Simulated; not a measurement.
# SiO₂: band edges and thermopower

SiO₂ (space group R32, No. 155), with a = 7.996 Å and c = 7.863 Å. Bands from the unnamed code (r²SCAN, 12 × 12 × 12 k-points) were interpolated to a fine mesh. Transport follows from them with one relaxation time τ for all states and with bands that stay as they are when carriers are added. The cell was relaxed with PBEsol.

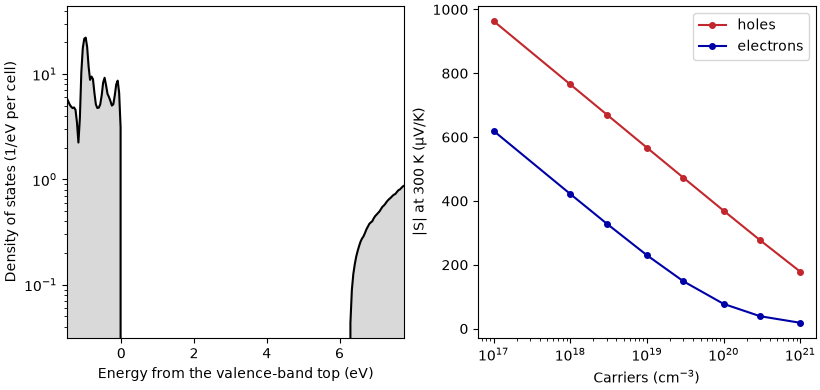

The computed gap is 6.29 eV; gaps from r²SCAN are as a rule too small. Within 0.3 eV of the edges of the gap the cell has 1.8 states below and 0.050 above, both spins counted. Where an edge holds more states, the same number of carriers leaves the Fermi level further out of the band, so |S| is larger for holes: 370 against 77 µV/K for electrons at 10²⁰ cm⁻³. A crystal with so wide a gap can hardly be doped like this; the curves show what its bands alone would give. SiO₂ normally takes another structure (P3₁21).

Wall times in the study that this comes from, which may hold more runs than are used here (unnamed code, r2SCAN, SiO2, 9 atoms, k-mesh 6×6×6, cutoff 600 eV), all on 4 threads of Arm Neoverse V2, shared host:

| run | dense mesh | runs | wall time |
| --- | --- | --- | --- |
| SCF | – | 1 | 13 s |
| SCF, dense-mesh levels and bands, from a saved state | 12×12×12 | 1 | 76 s |
| SCF and states at listed k-points, from a saved state | – | 3 | 18 to 68 s each |

Each time is that of one step. Some steps read the files of earlier runs, which need not all be listed here.
